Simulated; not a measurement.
# V_Zn (+1) in a 72-atom cell of ZnO (P6_3mc), part 2 of 2

Wanted: the geometry of V_Zn at charge +1 in ZnO (P6_3mc), and the states that it brings. We take a cell of 72 host atoms with 1 Zn taken out.

Plane-wave PAW DFT, r2SCAN; relaxation and single points of a defect supercell at fixed charge in a uniform background.

So far: The starting structure; Relaxation, r2SCAN.

**2. Relaxation, r2SCAN (continued)**

Level of this step: plane-wave PAW DFT, r2SCAN; relaxation of all atoms of a defect supercell at fixed charge in a uniform background; PAW set soft_1.

Step by step:

```
step  energy less that of the first step (eV)  largest force component (eV/Å)
   1                                   0.0000                          1.0970
   2                                  -0.7931                          0.6457
   3                                  -1.3274                          0.1893
   4                                  -1.3630                          0.0635
   5                                  -1.3651                          0.0204
   6                                  -1.3652                          0.0129
```

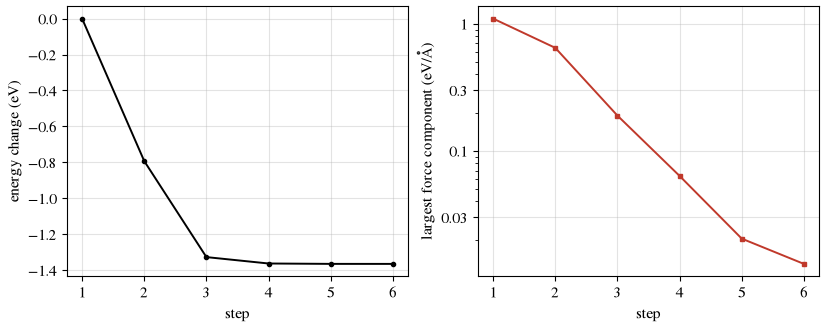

Energy and largest force along the relaxation.

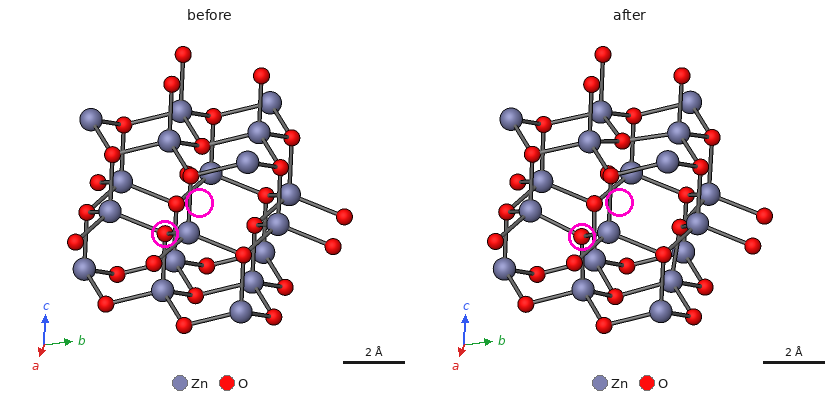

Before and after: the atoms that start within 5 Å of the centre. O35, which moves most, is ringed if it is among them. A ring with no atom in it marks the empty centre.

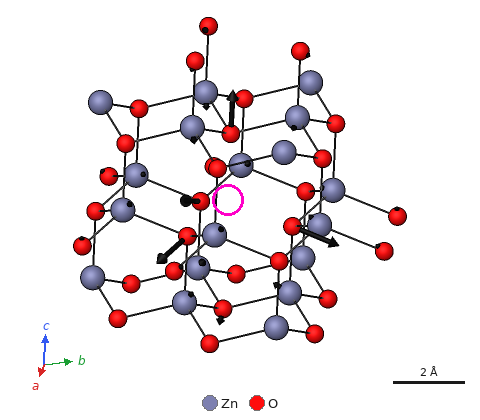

Displacements in the relaxation from the typed sites near the centre, exaggerated, the mean shift taken out; the longest in the cell stands for 0.20 Å. A ring marks the centre wherever it is empty.

The atoms that moved most (Å, from the sites as typed, ahead of the random displacement, the mean shift of all atoms taken out):

```
atom      dx      dy      dz  length
 O35   0.164  -0.095  -0.063   0.200
 O11  -0.170  -0.087  -0.058   0.199
 O42   0.003   0.178  -0.061   0.189
 O39   0.002   0.001   0.171   0.171
Zn34  -0.006   0.000  -0.046   0.047
 O36   0.003  -0.007  -0.042   0.042
Zn40   0.000  -0.036   0.019   0.041
Zn13   0.008   0.004  -0.033   0.034
```

The largest force component ends at 0.0129 eV/Å, within the tolerance of 0.02 eV/Å. The energy fell by 1.37 eV, counted from the randomly displaced start.

Neighbours of the ideal centre at the end:

```
atom  distance (Å)
 O39         2.151
 O42         2.158
 O35         2.164
 O11         2.175
Zn40         3.168
 Zn9         3.175
Zn37         3.175
Zn33         3.179
Zn13         3.179
Zn44         3.183
Zn61         3.210
Zn30         3.214
Zn69         3.217
Zn45         3.219
 Zn6         3.224
Zn14         3.224
```

**3. Single point on the relaxed structure**

Defect states can disperse in a cell of this size, so the energy is taken again at a 2×2×2 shifted mesh, on the relaxed structure. This run also reports how far each state near the gap is spread, and the spin density at the nuclei.

The sampling is now a 2×2×2 shifted mesh.

qp1_M3.point/input.yaml reads:

```yaml
crystal:
  checkpoint: "../qp1_M3.relax.run"
  host: checkpoint
total_charge: 1
basis:
  ecutwfc: 500
  xc_grid: 2
hamiltonian:
  xc: r2scan
  pseudopotentials: { kind: paw, paw: { folder: soft_1 } }
kpoints:
  mp_grid: { grid: [2, 2, 2], shift: [0.5, 0.5, 0.5] }
magnetization:
  spin_polarized: true
  initial_magnetization: 3
  spin_locking: { lock_magnetization: hard }
scf:
  occupations: { method: fermi_dirac, width: 0.01 }
  max_iter: 60
output:
  forces: true
  eigenvalues: true
  charged_corrections:
    epsilon: [5.3, 5.3, 5.34]
    static_epsilon: [10.07, 10.07, 10.93]
    defect_position: [0.444444, 0.555556, 0.500209]
  eigenstates: { localisation: true }
  populations: true
  efg: {}
checkpoint:
  read: "../qp1_M3.relax.run"
  write: "../qp1_M3.point.run"
  compress: false
  write_wavefunctions: false
  write_every: 100000
```

Run with:

```console
> dft run input.yaml --threads 4 --pin off --max-ram 15073MiB --backend cpu --events-out ev --progress --plain --runs-dir out
```

Numbers of over 12 decimals in the logs are rounded to 6 here.

What it wrote:

```text
[...]
crystal.checkpoint: the structure is that of <dir>, a `relax` run, at its step 6: its result, under r2scan at a charge of 1 e; 71 atoms read, 0 with a starting moment; crystal.structure_sha256 for this input is
[...]
Crystal: 71 atoms, lattice volume = 850.248 Å³
Basis set: ecut = 500 eV, 21561 PW (Γ), exchange–correlation on 144×144×160 points (8 copies of the dense FFT grid, shifted against one another)
Bands: 390, of which v1, the nominal top of the filled ones, is band 318 counted from 1 (317 counted from 0)
Symmetry: 1 space group operations
[...]
k-points: 4 of 8 (time reversal used)
[...]
Stability of the state it starts from, as read at its close in the collinear treatment: not read, because the mixer in use, unlike msr1, does not test its closes by its own steps (another_mixer); its run was given moments
Starting moments: Σ|m| = 3 μB on 71 of 71 sites; this step starts from the density that it was given
[...]
SCF iter   1: F=—  HF=-136892.219307 eV  |F-HF|=—  |Δ(HF+E_count)|=         —  Δρ=3.00e-3 (↑5.82e-4 ↓3.00e-3)  dr2=7.48e-2  dr2_τ=1.14e-3  dr2_m=1.99e-2  M=3.000 μB ∫|m|=3.603 μB  β_m=1.20  ethr=1.17e-5  ⟨swp⟩=4.5  Hψ=20753  notcnv=0
[...]
spin=Collinear: Kerker preconditioning applied to the charge; magnetization (m = ρ↑ − ρ↓) channel mixes plain (no charge-response kernel on spin).
SCF iter   2: F=—  HF=-136892.224397 eV  |F-HF|=—  |Δ(HF+E_count)|=   5.09e-3  Δρ=1.85e-3 (↑9.85e-4 ↓1.85e-3)  dr2=8.31e-2  dr2_τ=2.76e-4  dr2_m=2.12e-3  M=3.000 μB ∫|m|=3.605 μB  β_m=1.20  ethr=1.17e-5  ⟨swp⟩=2.8  Hψ=6118  notcnv=0  κ⁻¹=1.0e0(r=1)
[...]
SCF iter  25: F=-136892.228427 eV  HF=-136892.228427 eV  |F-HF|=1.67e-8  |Δ(HF+E_count)|=   1.86e-9  Δρ=9.06e-7 (↑6.74e-7 ↓9.06e-7)  dr2=2.76e-8  dr2_τ=1.11e-10  dr2_m=4.80e-10  M=3.000 μB ∫|m|=3.606 μB  ethr=7.03e-12  ⟨swp⟩=2.2  Hψ=5696  notcnv=0
SCF 1 converged in 25 iterations: F = -136892.228427 eV  dr2 = 2.76e-8
[...]
this state was not tested for a lower state beside it, because the mixer in use, unlike msr1, does not test its closes by its own steps (another_mixer; see scf.mixing.algorithm and scf.lower_state_search)
SCF converged after 25 iterations
Magnetization: 3.0000 μB (319.0000 up, 316.0000 down)
Absolute magnetization: 3.6211 μB (∫|ρ↑−ρ↓|, with the PAW one-centre terms)
[...]
Per-site moments (μB) at R_I (Å): [(0.00810403, 0.812244), (0.012400, 0.812045), (0.025045, 0.810564), [... 68 left out ...]
Free energy (F): -136892.228427 eV
[...]
Internal energy: -136892.222013 eV  (E = F + TS)
E sigma→0 (E₀):  -136892.225220 eV
Entropy (-TS):   -0.006414 eV (-0.090 meV/atom)
Fermi energy:    6.402284 (↑ 7.569510, ↓ 6.383045) eV
[...]
--- Forces (eV/Å), atoms counted from 1 ---
  atom   1  Zn    -0.00419202    -0.01040969     0.00215404
  atom   2  Zn     0.00648336     0.02924932    -0.00200465
  [... 6 atoms left out ...]
  atom   9  Zn     0.01490467    -0.02173956    -0.05451942
  [... 1 atom left out ...]
  atom  11  O      0.05321746    -0.07086147    -0.01143868
  [... 1 atom left out ...]
  atom  13  Zn     0.05305469     0.02693046    -0.02039489
  [... 19 atoms left out ...]
  atom  33  Zn    -0.00581615    -0.01598000    -0.02099781
  [... 1 atom left out ...]
  atom  35  O      0.00893894    -0.00582477     0.00467122
  [... 1 atom left out ...]
  atom  37  Zn    -0.07871767     0.03629423    -0.02064281
  [... 1 atom left out ...]
  atom  39  O      0.00258450    -0.00031265     0.05664923
  atom  40  Zn     0.00416015     0.02229777    -0.04188624
  [... 1 atom left out ...]
  atom  42  O      0.00728545     0.02590856     0.03843185
  [... 1 atom left out ...]
  atom  44  Zn     0.02625388    -0.05870096    -0.03531943
  [... 27 atoms left out ...]
  max |Σ_I F_I| component: 5.75e-3 eV/Å
--- PAW observables at the nuclei: V_zz in 10²¹ V/m², potentials from the cell's mean, atoms counted from 1 ---
  [... 16 lines on atoms farther from the defect left out ...]
  atom   9  Zn V_zz =    -2.092836   η = 0.1248   by run symmetry: allowed
            electrostatic potential = -3945.253065 V   contact ρ = 169866.312989 e/Å³   contact ρ_s (e/Å³): all electrons -0.573154, valence -0.530270
  [... 2 lines on atoms farther from the defect left out ...]
  atom  11  O  V_zz =    +2.160280   η = 0.1398   by run symmetry: allowed
[...]
atom  13  Zn V_zz =    +2.594516   η = 0.8620   by run symmetry: allowed
[...]
atom  33  Zn V_zz =    -1.845044   η = 0.0959   by run symmetry: allowed
[...]
atom  35  O  V_zz =    +2.725366   η = 0.2004   by run symmetry: allowed
[...]
atom  37  Zn V_zz =    +2.571536   η = 0.9255   by run symmetry: allowed
[...]
atom  39  O  V_zz =    -0.449995   η = 0.9285   by run symmetry: allowed
[...]
atom  40  Zn V_zz =    -1.967706   η = 0.0258   by run symmetry: allowed
[...]
atom  42  O  V_zz =    +2.455713   η = 0.0664   by run symmetry: allowed
[...]
atom  44  Zn V_zz =    +2.511340   η = 0.8980   by run symmetry: allowed
[...]
F Makov-Payne    = n/a  (the rows are of the electrons' constant alone; dft place-levels tells what screens the charge)
[...]
--- Band table (eV; the first three rows and the last of 8) ---
[...]
[... further k-points left out ...]
--- Löwdin populations: 71 sites ---
  site symbol       q [e]    m [muB]
     0     Zn     10.5098     0.0037
     1     Zn     10.5061     0.0059
  [... 6 atoms left out ...]
     8     Zn     10.4866     0.0146
  [... 1 atom left out ...]
    10      O      7.1343     0.3399
  [... 1 atom left out ...]
    12     Zn     10.4859     0.0147
  [... 19 atoms left out ...]
    32     Zn     10.4856     0.0148
  [... 1 atom left out ...]
    34      O      7.1250     0.3564
  [... 1 atom left out ...]
    36     Zn     10.4854     0.0150
  [... 1 atom left out ...]
    38      O      7.1570     0.2938
    39     Zn     10.4852     0.0153
  [... 1 atom left out ...]
    41      O      7.1278     0.3506
  [... 1 atom left out ...]
    43     Zn     10.4860     0.0147
  [... 27 atoms left out ...]
  spilling = 0.008936 (of n_electrons = 635.000000)
```

The job ended after 10 min (4 threads of Arm Neoverse V2, shared host; peak memory 8.1 GiB; 39 min of CPU time).

Under r2SCAN at a 2×2×2 shifted mesh the largest force component on this structure is 0.08 eV/Å.

From eigenstates.tsv, first k-point; energies on the run's zero. The participation number counts the atoms that a state is spread over, of 71; bands count from 0.

```
spin  band  energy (eV)  occupation  participation  largest share on  share
down   311        6.160        1.00           50.9               O35   0.06
down   312        6.187        1.00           56.0               O16   0.04
down   313        6.209        1.00           44.9               O39   0.05
down   314        6.257        1.00           44.9               O42   0.08
down   315        6.330        0.99           31.7               O11   0.12
down   316        6.375        0.69           33.8               O11   0.11
down   317        6.507        0.00           11.2               O39   0.25
down   318        6.623        0.00           10.6               O35   0.23
down   319        9.356        0.00           69.7               O54   0.02
down   320       10.183        0.00           58.7               O62   0.02
down   321       10.292        0.00           57.6              Zn34   0.03
  up   313        6.080        1.00           52.0               O66   0.04
  up   314        6.088        1.00           56.2               O43   0.04
  up   315        6.103        1.00           53.5               O16   0.04
  up   316        6.120        1.00           57.2               O59   0.03
  up   317        6.253        1.00           61.8                O3   0.02
  up   318        6.315        1.00           61.9               O71   0.02
  up   319        9.298        0.00           69.8               O54   0.02
  up   320       10.131        0.00           58.7               O62   0.02
  up   321       10.231        0.00           57.5              Zn34   0.03
  up   322       10.477        0.00           67.0                O4   0.02
  up   323       11.063        0.00           56.3               O19   0.02
```

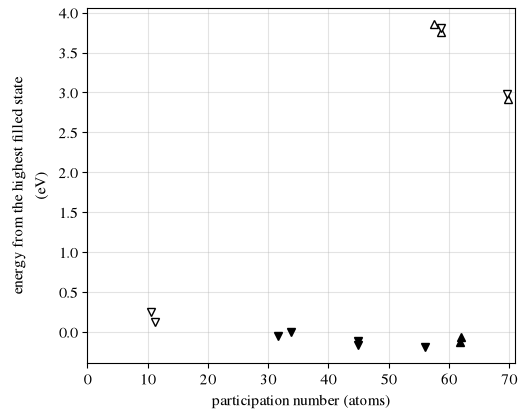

States next to the filling edge at the first k-point: energy against spread. Filled marks are occupied, open marks empty; triangles up and down are the spins.

Löwdin populations of the atoms near the centre, and their excess over far atoms of the same element, which can also hold differences between inequivalent host sites (the log counts sites from 0):

```
atom  distance from the centre (Å)  electrons  excess
 O39                          2.15      7.157  -0.132
 O42                          2.16      7.128  -0.161
 O35                          2.16      7.125  -0.164
 O11                          2.17      7.134  -0.155
Zn40                          3.17     10.485  -0.022
 Zn9                          3.18     10.487  -0.021
Zn37                          3.18     10.485  -0.022
Zn33                          3.18     10.486  -0.022
```

The largest moments in the atoms' spheres: O35 0.30, O42 0.30, O11 0.29, O39 0.25, O58 0.11, O27 0.10 μB.

Isotropic hyperfine couplings from the contact spin densities (Fermi contact term with core polarisation, no dipolar part), the largest:

```
atom  isotope  distance from the centre (Å)  contact spin density (e/Å³)  A (MHz)
 O35      17O                          2.16                        0.367    -11.0
 O42      17O                          2.16                        0.363    -10.9
 O11      17O                          2.17                        0.351    -10.5
Zn61     67Zn                          3.21                       -0.694     -9.6
Zn30     67Zn                          3.21                       -0.683     -9.5
Zn45     67Zn                          3.22                       -0.674     -9.3
Zn14     67Zn                          3.22                       -0.673     -9.3
 O39      17O                          2.15                        0.310     -9.3
Zn69     67Zn                          3.22                       -0.641     -8.9
 Zn6     67Zn                          3.22                       -0.631     -8.7
```

From the caveats of place-levels on the r2SCAN run of this state at a 2×2×2 shifted mesh, each cut to its opening words:

- charge +1 (3 μB): it parts from the run at its places by a charge that spreads by about 2.6 Å along one vector (1.8 Å or more is wide), by its potential at epsilon [5.3, 5.3, [...]
- charge +1 (3 μB): a band-filling correction moves a carrier to the host's band edge, which changes its energy by -0.212 eV
- charge +1 (3 μB): its moments are held at its close (magnetization.spin_locking), by a field of 0.019 eV a Bohr magneton, and its energy and levels are of the state that this [...]
- charge +1 (3 μB): flagged: stability check not made

**4. Outcome**

```
charge                                                                 : +1
total moment                                                           : 3.00 μB, locked in the input
energy gained in the first finished relaxation of this state as set up : 1.37 eV, from the randomly displaced start
largest displacement from the ideal sites                              : 0.20 Å
atoms nearest to the centre                                            : O 2.15, O 2.16, O 2.16, O 2.17, Zn 3.17, Zn 3.18, Zn 3.18, Zn 3.18, Zn 3.18, Zn 3.18, Zn 3.21, Zn 3.21, Zn 3.22, Zn 3.22 Å
states at the filling edge                                             : filled in part
largest moment in an atom's sphere                                     : 0.30 μB on O35; 2 others come within a tenth of that
```

What this shows: At charge +1 the cell relaxes by 1.37 eV from its start (a figure that depends in part on that start) in its first finished relaxation; after the last one (r2SCAN) atoms stand up to 0.20 Å from the ideal sites. place-levels (r2SCAN) holds charge +1 at 3 μB (lowest) and 1 μB (0.03 eV over the lowest), and puts (+1/0) at 0.00 eV (with band filling) above the valence top, with a gap of 1.23 eV. The energy fell by 1.365 eV from the randomly displaced start; against the sites as typed, O35 ends farthest off, by 0.20 Å, once the mean shift is taken out. Against a neutral run at the same places, place-levels reads the difference in charge as wide (2.59 Å where it is widest against the cell, wide from 1.81 Å); the carrier so read can be that of either run. Under r2SCAN at a 2×2×2 shifted mesh, some levels at the filling edge are filled in part, under a smearing of 0.01 eV. Under r2SCAN at a 2×2×2 shifted mesh, the place-levels run that reads this state adds a band-filling term of -0.21 eV, which it does where it finds carriers beyond a band edge of the host. Under r2SCAN the spin or a carrier reads as spread out; as far as it is, those hyperfine couplings shrink as the cell grows and aren't those of a centre alone. Limits: r2SCAN makes the gap too small and tends to spread out bound carriers.

[Logs are printed without paths, hosts, clocks, repeated set-up lines and the standing remarks that a program may print on its own settings, such as how far it seeks lower states.]

[Hosts, paths, dates, database ids (printed as entryN), source tags and the programs' standing remarks are cut or masked in the printed files.]

[A defect's name tells the site on which it was built; relaxed atoms can leave that site.]

[For some hosts the program warned that the k-mesh of the response run may be too coarse for force constants and the static dielectric constant; such warnings are not shown here.]
